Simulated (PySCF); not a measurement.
# HCO (CHO) radical: EPR parameters at several levels of theory

Aim: compute the EPR parameters of HCO (CHO) radical (`[CH]=O`) at several levels, and see how far they spread and what each costs.

The runs use PySCF 2.14.0, with density-fitted response routines of our own; the level of theory stands in each step. All values are computed, except where a source is named. Atoms are numbered from 0 throughout.

**What is known from experiment.**

Q: In what form was the radical studied?
A: These values are for HCO and DCO made by irradiation and held in molecular ices, so the surroundings can shift each band from its free-molecule position.

Q: Where is the C–O stretch of HCO?
A: Infrared spectra place it at $1859\ \mathrm{cm^{-1}}$ in UV-irradiated CO:H$_2$ ice at 8 K [1], $1853\ \mathrm{cm^{-1}}$ in electron-irradiated CO–ethanol ice at 5 K [3] and $1848\ \mathrm{cm^{-1}}$ in X-ray-irradiated H$_2$O:CO:NH$_3$ ice at 15 K [2]. The different ices may account for the spread of $11\ \mathrm{cm^{-1}}$.

Q: What are the other fundamentals of HCO?
A: In the CO:H$_2$ ice the bend lies at $1090\ \mathrm{cm^{-1}}$ and the C–H stretch at $2488\ \mathrm{cm^{-1}}$ [1]. The latter is some $50\ \mathrm{cm^{-1}}$ above the gas-phase fundamental. The C–H bond is weak and very anharmonic, so a harmonic calculation should overshoot this stretch by roughly a tenth.

Q: What changes on deuteration?
A: In CO:D$_2$ ice at 8 K, DCO has its bend at $852\ \mathrm{cm^{-1}}$, C–O stretch at $1798\ \mathrm{cm^{-1}}$ and C–D stretch at $1938\ \mathrm{cm^{-1}}$ [1]. In CO–ethanol-d$_6$ ice at 5 K the C–O stretch is at $1796\ \mathrm{cm^{-1}}$ [3].

Q: What is known of the visible absorption?
A: A band at $639.2\ \mathrm{nm}$, seen in VUV-irradiated pyrene–CO ice at 10 K, belongs to a bending progression of the $^2A'' \leftarrow X\,^2A'$ transition, assigned from earlier band positions [4]. Its upper level holds eight bending quanta, so the band origin lies at lower energy.

Sources

[1] "H2 chemistry in interstellar ices: the case of CO ice hydrogenation in UV irradiated CO:H2 ice mixtures" (2018, arXiv:1809.10507)
[2] "Photo-desorption of H2O:CO:NH3 circumstellar ice analogs: Gas-phase enrichment" (2018, arXiv:1810.03302)
[3] "Interstellar formation of lactaldehyde, a key intermediate in the methylglyoxal pathway" (2024, doi:10.1038/s41467-024-54562-x)
[4] "Photochemistry of the PAH pyrene in water ice: the case for ion-mediated solid-state astrochemistry" (2009, arXiv:0911.1750)

This is context; the session makes no direct comparison.

## 1. Starting geometry

3 atoms, charge 0, multiplicity 2; geometry from: GFN2-xTB.

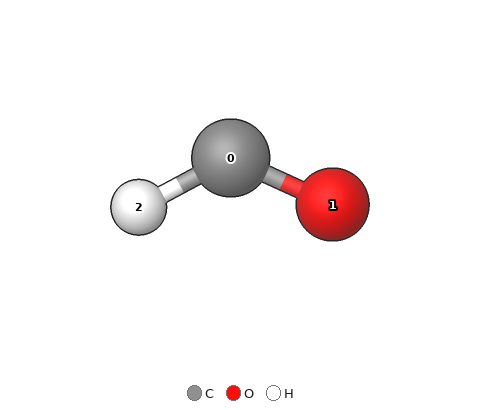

The starting geometry (carbon grey, oxygen red, hydrogen white), atoms numbered.

## 2. Relaxing the molecule at PBE0-D3(BJ)/def2-SVP

What the job is given:

```
{"job": {"xc": "PBE0", "basis": "def2-SVP", "d3": "d3bj", "grid": 1, "kind": "geom"}, "charge": 0, "multiplicity": 2}
C     -0.030990     0.334560    -0.005680
O      1.047500    -0.144110    -0.023450
H     -0.993540    -0.195530     0.004030
```

What it wrote:

```text
step   0  E = -113.63693431  max force = 0.028421
step   1  E = -113.63775628  max force = 0.005245
step   2  E = -113.63778282  max force = 0.000436
step   3  E = -113.63778308  max force = 0.000169
optimisation converged
```

Wall time 1.7 s (1 thread, shared host).

Relaxation path:

```
step  energy from step 0 (eV)  largest force component (eV/Å)
   0                   0.0000                          1.4615
   1                  -0.0224                          0.2697
   2                  -0.0231                          0.0224
   3                  -0.0231                          0.0087
```

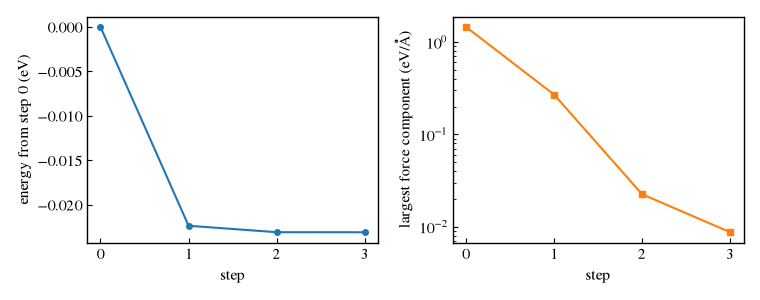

Energy and largest force along the relaxation.

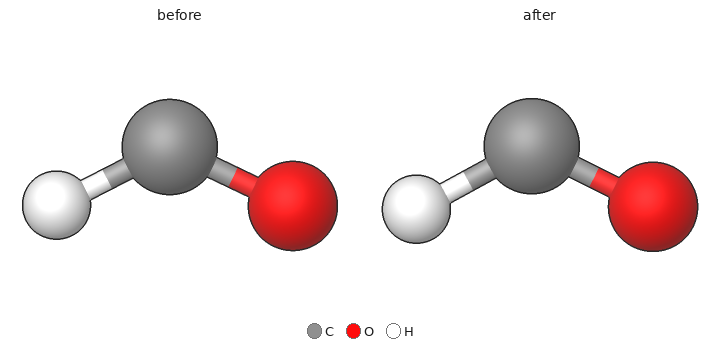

Before and after, at one scale.

Distances of close pairs at the start and the end, largest changes first:

```csv
bond,before (Å),after (Å),change (Å)
C0–H2,1.099,1.135,+0.036
C0–O1,1.180,1.172,-0.008
```

The next job starts from the end point, and lists it.

```
                         at the end point                  value
  point group (found at 0.08 Å tolerance)                     Cs
rotational constants (GHz, main isotopes)  713.7, 44.942, 42.280
                        dipole moment (D)                   1.57
                                     ⟨S²⟩                  0.753
```

## 3. g tensor and hyperfine couplings: B3LYP/IGLO-III+pcH-1

What the job is given:

```
{"job": {"kind": "epr"}, "charge": 0, "multiplicity": 2}
C     -0.020051     0.353754    -0.005778
O      1.042976    -0.139786    -0.022554
H     -0.999955    -0.219047     0.003231
```

With the program's defaults for keys left out, this is: UKS B3LYP, IGLO-III on C O, pcH-1 on H, non-relativistic, mean-field spin-orbit, GIAO.

What it wrote:

```text
UKS, coarse grid
  cycle   1  E = -113.81566408  |g| = 4.88e-01
  cycle   2  E = -113.26776436  |g| = 1.28e+00
  cycle   3  E = -113.90484932  |g| = 3.99e-02
  cycle   4  E = -113.90549032  |g| = 2.02e-02
  cycle   5  E = -113.90568417  |g| = 4.54e-03
  cycle   6  E = -113.90569332  |g| = 6.62e-04
UKS, final grid
  cycle   1  E = -113.90568830  |g| = 7.09e-04
  cycle   2  E = -113.90568746  |g| = 1.69e-03
  cycle   3  E = -113.90568849  |g| = 7.21e-05
  cycle   4  E = -113.90568849  |g| = 2.08e-05
internal stability: stable
E = -113.90568849 Eh   <S^2> = 0.7534 (exact 0.7500)
g shifts (ppm)      1          2          3
  rmc          -205       -205       -205
  gc             50         12         -5
  oz_so       -7151        -45       2426
  total       -7305       -238       2217
hyperfine (MHz)  atom isotope    a_iso     a_fc   dipolar eigenvalues
    0   13C     395.06     395.06    -47.68    -42.19     89.87
    1   17O     -34.69     -34.69   -109.65     51.41     58.23
    2    1H     391.43     391.43    -14.75     -6.66     21.42
```

Run time: 3.4 s. Hardware: 1 thread, shared host.

Principal g values 1.99501, 2.00208, 2.00454; g(iso) = 2.00054, against 2.00232 for a free electron.

Hyperfine couplings, nucleus by nucleus at this fixed geometry (no averaging over rotations):

```
nuclei  isotope  a(iso) (MHz)  a(iso) (G, at g = 2.0023)  largest dipolar term (MHz)  measured (MHz)
    C0      13C         395.1                      141.0                        89.9           377.0
    H2       1H         391.4                      139.7                        21.4           381.0
    O1      17O         -34.7                      -12.4                      -109.6               –
```

Measured: Tran, Improving perturbation theory for open-shell molecules via self-consistency, arXiv:2107.11260 (experimental column from Kossmann, Neese). Many experiments give no sign.

Mulliken spin populations:

```
atom  value (e)
  C0       0.59
  O1       0.23
  H2       0.18
```

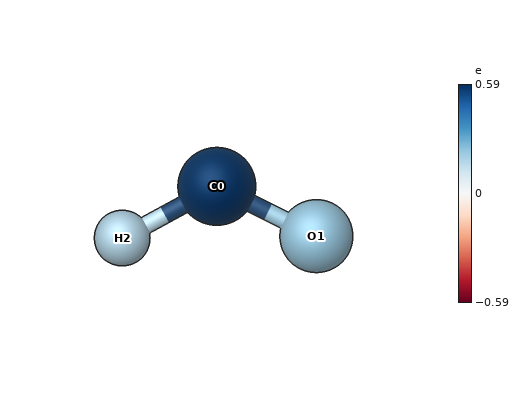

Mulliken spin populations, as colours on the atoms.

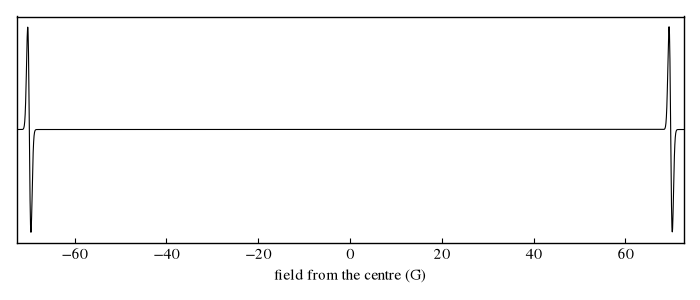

First-order isotropic spectrum (first derivative, main isotopes with spin only, couplings over 0.8 MHz, Gaussian width 0.3 G; couplings of the frozen geometry, rotation of groups not averaged beyond the rows shown).

## 4. EPR parameters: PBE/IGLO-III+pcH-1

What the job is given:

```
{"job": {"kind": "epr", "xc": "PBE"}, "charge": 0, "multiplicity": 2}
C     -0.020051     0.353754    -0.005778
O      1.042976    -0.139786    -0.022554
H     -0.999955    -0.219047     0.003231
```

Method: UKS PBE, IGLO-III on C O, pcH-1 on H, non-relativistic, mean-field spin-orbit, GIAO.

What it wrote:

```text
UKS, coarse grid
  cycle   1  E = -113.69122928  |g| = 4.86e-01
  cycle   2  E = -112.73083435  |g| = 1.57e+00
  cycle   3  E = -113.77322367  |g| = 9.31e-02
  cycle   4  E = -113.77665258  |g| = 4.74e-02
  cycle   5  E = -113.77776457  |g| = 8.15e-03
  cycle   6  E = -113.77779667  |g| = 9.57e-04
  cycle   7  E = -113.77779704  |g| = 1.56e-04
UKS, final grid
  cycle   1  E = -113.77779521  |g| = 4.48e-04
  cycle   2  E = -113.77779443  |g| = 1.52e-03
  cycle   3  E = -113.77779529  |g| = 1.63e-05
  cycle   4  E = -113.77779529  |g| = 5.94e-06
internal stability: stable
E = -113.77779529 Eh   <S^2> = 0.7523 (exact 0.7500)
g shifts (ppm)      1          2          3
  rmc          -196       -196       -196
  gc             50         13         -5
  oz_so       -7219        -69       2333
  total       -7366       -252       2131
hyperfine (MHz)  atom isotope    a_iso     a_fc   dipolar eigenvalues
    0   13C     373.20     373.20    -45.09    -40.28     85.37
    1   17O     -22.94     -22.94   -105.82     49.04     56.79
    2    1H     369.87     369.87    -14.43     -6.26     20.70
```

Wall time 2 s (1 thread, shared host).

Key values: g(iso) 2.00049.

## 5. EPR parameters: PBE0/IGLO-III+pcH-1

What the job is given:

```
{"job": {"kind": "epr", "xc": "PBE0"}, "charge": 0, "multiplicity": 2}
C     -0.020051     0.353754    -0.005778
O      1.042976    -0.139786    -0.022554
H     -0.999955    -0.219047     0.003231
```

With the program's defaults for keys left out, this is: UKS PBE0, IGLO-III on C O, pcH-1 on H, non-relativistic, mean-field spin-orbit, GIAO.

What it wrote:

```text
UKS, coarse grid
  cycle   1  E = -113.69195826  |g| = 4.54e-01
  cycle   2  E = -113.29793548  |g| = 1.11e+00
  cycle   3  E = -113.77201601  |g| = 2.82e-02
  cycle   4  E = -113.77237264  |g| = 1.33e-02
  cycle   5  E = -113.77246043  |g| = 3.48e-03
  cycle   6  E = -113.77246687  |g| = 6.96e-04
UKS, final grid
  cycle   1  E = -113.77246733  |g| = 3.82e-04
  cycle   2  E = -113.77246734  |g| = 5.68e-04
  cycle   3  E = -113.77246745  |g| = 1.54e-04
  cycle   4  E = -113.77246747  |g| = 7.21e-05
  cycle   5  E = -113.77246748  |g| = 2.29e-05
  cycle   6  E = -113.77246748  |g| = 9.94e-06
internal stability: stable
E = -113.77246748 Eh   <S^2> = 0.7540 (exact 0.7500)
g shifts (ppm)      1          2          3
  rmc          -200       -200       -200
  gc             49         11         -5
  oz_so       -7212        -75       2373
  total       -7362       -265       2168
hyperfine (MHz)  atom isotope    a_iso     a_fc   dipolar eigenvalues
    0   13C     381.59     381.59    -48.63    -40.82     89.45
    1   17O     -33.06     -33.06   -107.67     49.39     58.28
    2    1H     372.83     372.83    -14.40     -6.37     20.76
```

Wall time 3.3 s (1 thread, shared host).

In short: g(iso) 2.00050.

## 6. EPR parameters: BHandHLYP/IGLO-III+pcH-1

What the job is given:

```
{"job": {"kind": "epr", "xc": "BHandHLYP"}, "charge": 0, "multiplicity": 2}
C     -0.020051     0.353754    -0.005778
O      1.042976    -0.139786    -0.022554
H     -0.999955    -0.219047     0.003231
```

With the program's defaults for keys left out, this is: UKS BHandHLYP, IGLO-III on C O, pcH-1 on H, non-relativistic, mean-field spin-orbit, GIAO.

What it wrote:

```text
UKS, coarse grid
  cycle   1  E = -113.75326612  |g| = 4.55e-01
  cycle   2  E = -113.59380207  |g| = 8.20e-01
  cycle   3  E = -113.83876940  |g| = 2.46e-02
  cycle   4  E = -113.83923240  |g| = 8.43e-03
  cycle   5  E = -113.83928789  |g| = 2.47e-03
  cycle   6  E = -113.83929407  |g| = 7.77e-04
UKS, final grid
  cycle   1  E = -113.83929099  |g| = 4.20e-04
  cycle   2  E = -113.83929112  |g| = 2.70e-04
  cycle   3  E = -113.83929117  |g| = 1.45e-04
  cycle   4  E = -113.83929119  |g| = 1.05e-04
  cycle   5  E = -113.83929121  |g| = 3.19e-05
  cycle   6  E = -113.83929121  |g| = 1.19e-05
internal stability: stable
E = -113.83929121 Eh   <S^2> = 0.7564 (exact 0.7500)
g shifts (ppm)      1          2          3
  rmc          -210       -210       -210
  gc             51          9         -4
  oz_so       -7026        -31       2457
  total       -7185       -232       2244
hyperfine (MHz)  atom isotope    a_iso     a_fc   dipolar eigenvalues
    0   13C     407.62     407.62    -51.63    -42.95     94.58
    1   17O     -49.77     -49.77   -111.40     52.08     59.33
    2    1H     401.72     401.72    -14.51     -6.63     21.14
```

Run time: 2.9 s. Hardware: 1 thread, shared host.

This run: g(iso) 2.00060.

## 7. EPR parameters: HF/IGLO-III+pcH-1

What the job is given:

```
{"job": {"kind": "epr", "xc": "HF"}, "charge": 0, "multiplicity": 2}
C     -0.020051     0.353754    -0.005778
O      1.042976    -0.139786    -0.022554
H     -0.999955    -0.219047     0.003231
```

Method: UKS HF, IGLO-III on C O, pcH-1 on H, non-relativistic, mean-field spin-orbit, GIAO.

What it wrote:

```text
UKS, final grid
  cycle   1  E = -113.20504967  |g| = 4.28e-01
  cycle   2  E = -113.24414831  |g| = 3.78e-01
  cycle   3  E = -113.29384011  |g| = 4.50e-02
  cycle   4  E = -113.29559440  |g| = 1.71e-02
  cycle   5  E = -113.29599092  |g| = 6.02e-03
  cycle   6  E = -113.29607016  |g| = 2.77e-03
  cycle   7  E = -113.29609155  |g| = 1.91e-03
  cycle   8  E = -113.29610639  |g| = 1.42e-03
  cycle   9  E = -113.29611916  |g| = 9.64e-04
  cycle  10  E = -113.29612675  |g| = 5.94e-04
  cycle  11  E = -113.29612972  |g| = 3.17e-04
  cycle  12  E = -113.29613033  |g| = 1.41e-04
  cycle  13  E = -113.29613043  |g| = 7.04e-05
  cycle  14  E = -113.29613044  |g| = 2.97e-05
  cycle  15  E = -113.29613044  |g| = 1.22e-05
  cycle  16  E = -113.29613044  |g| = 3.53e-06
internal stability: stable
E = -113.29613044 Eh   <S^2> = 0.7654 (exact 0.7500)
g shifts (ppm)      1          2          3
  rmc          -201       -201       -201
  gc             51          4         -2
  oz_so       -6817       -253       2239
  total       -6968       -450       2036
hyperfine (MHz)  atom isotope    a_iso     a_fc   dipolar eigenvalues
    0   13C     439.66     439.66    -62.09    -38.93    101.01
    1   17O     -63.97     -63.97   -109.31     42.24     67.07
    2    1H     389.05     389.05    -14.30     -7.15     21.45
```

Wall time 2.3 s (1 thread, shared host).

This run: g(iso) 2.00053.

## 8. EPR parameters: CAM-B3LYP/IGLO-III+pcH-1

What the job is given:

```
{"job": {"kind": "epr", "xc": "CAM-B3LYP"}, "charge": 0, "multiplicity": 2}
C     -0.020051     0.353754    -0.005778
O      1.042976    -0.139786    -0.022554
H     -0.999955    -0.219047     0.003231
```

Level: UKS CAM-B3LYP, IGLO-III on C O, pcH-1 on H, non-relativistic, mean-field spin-orbit, GIAO.

What it wrote:

```text
UKS, coarse grid
  cycle   1  E = -113.76354912  |g| = 4.89e-01
  cycle   2  E = -113.52570038  |g| = 9.66e-01
  cycle   3  E = -113.85777278  |g| = 2.38e-02
  cycle   4  E = -113.85808051  |g| = 7.78e-03
  cycle   5  E = -113.85812403  |g| = 1.62e-03
  cycle   6  E = -113.85812770  |g| = 4.73e-04
UKS, final grid
  cycle   1  E = -113.85812255  |g| = 3.25e-04
  cycle   2  E = -113.85812258  |g| = 4.14e-04
  cycle   3  E = -113.85812264  |g| = 1.06e-04
  cycle   4  E = -113.85812265  |g| = 5.99e-05
  cycle   5  E = -113.85812266  |g| = 1.77e-05
internal stability: stable
E = -113.85812266 Eh   <S^2> = 0.7538 (exact 0.7500)
g shifts (ppm)      1          2          3
  rmc          -205       -205       -205
  gc             50         10         -6
  oz_so       -7399        -46       2446
  total       -7554       -240       2235
hyperfine (MHz)  atom isotope    a_iso     a_fc   dipolar eigenvalues
    0   13C     384.76     384.76    -48.94    -42.57     91.51
    1   17O     -34.97     -34.97   -110.07     51.41     58.66
    2    1H     392.04     392.04    -14.84     -6.92     21.75
```

Wall time 3.6 s (1 thread, shared host).

Key values: g(iso) 2.00047.

## 9. Run by run: EPR parameters

g, ⟨S²⟩ and isotropic hyperfine couplings (MHz), with basis size and wall time:

```
                     run   g(iso)   ⟨S²⟩  13C C0  1H H2  17O O1  functions   time
    B3LYP/IGLO-III+pcH-1  2.00054  0.753   395.1  391.4   -34.7         80  3.4 s
      PBE/IGLO-III+pcH-1  2.00049  0.752   373.2  369.9   -22.9         80    2 s
     PBE0/IGLO-III+pcH-1  2.00050  0.754   381.6  372.8   -33.1         80  3.3 s
BHandHLYP/IGLO-III+pcH-1  2.00060  0.756   407.6  401.7   -49.8         80  2.9 s
       HF/IGLO-III+pcH-1  2.00053  0.765   439.7  389.0   -64.0         80  2.3 s
CAM-B3LYP/IGLO-III+pcH-1  2.00047  0.754   384.8  392.0   -35.0         80  3.6 s
                measured        –      –   377.0  381.0       –          –      –
```

Measured: Tran, Improving perturbation theory for open-shell molecules via self-consistency, arXiv:2107.11260 (experimental column from Kossmann, Neese).

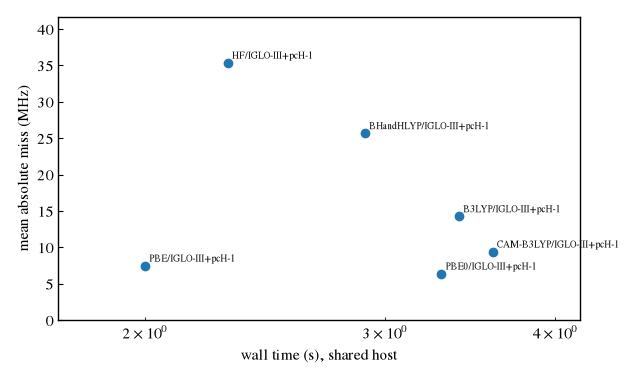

Cost against miss for the 2 measured hyperfine couplings.

## 10. Summary of results

| quantity | value |
| --- | --- |
| point group | Cs |
| rotational constants (main isotopes) | 713.70, 44.94, 42.28 GHz |
| g(iso) (B3LYP) | 2.00054 |
| ⟨S²⟩ | 0.753 (exact 0.75) |
| largest a(iso) | 13C on C0, 395.1 MHz |

In words: Single values in the summary come from the first run of each kind that ended normally (B3LYP/IGLO-III+pcH-1), which need not be the best level. Relaxing lowered the energy by 0.023 eV in 3 steps; the close pair that moved most is C0–H2, from 1.099 to 1.135 Å. C0 carries the largest spin population, 0.59 e. The isotropic g lies 1.8 ppt below the free-electron value. In size, the 2 measured couplings are missed by 14.2 MHz on average; matrix, vibration and temperature are not in the model. The coupling of 13C on C0 runs from 373.2 (PBE/IGLO-III+pcH-1) to 439.7 MHz (HF/IGLO-III+pcH-1). For the 2 measured hyperfine couplings, PBE0/IGLO-III+pcH-1 misses least (6.4 MHz, 3.3 s) and HF/IGLO-III+pcH-1 most (35.4 MHz, 2.3 s); the quickest, PBE/IGLO-III+pcH-1, misses by 7.5 MHz in 2 s. One molecule ranks no method: errors cancel, and vibration and temperature are missing from all runs.
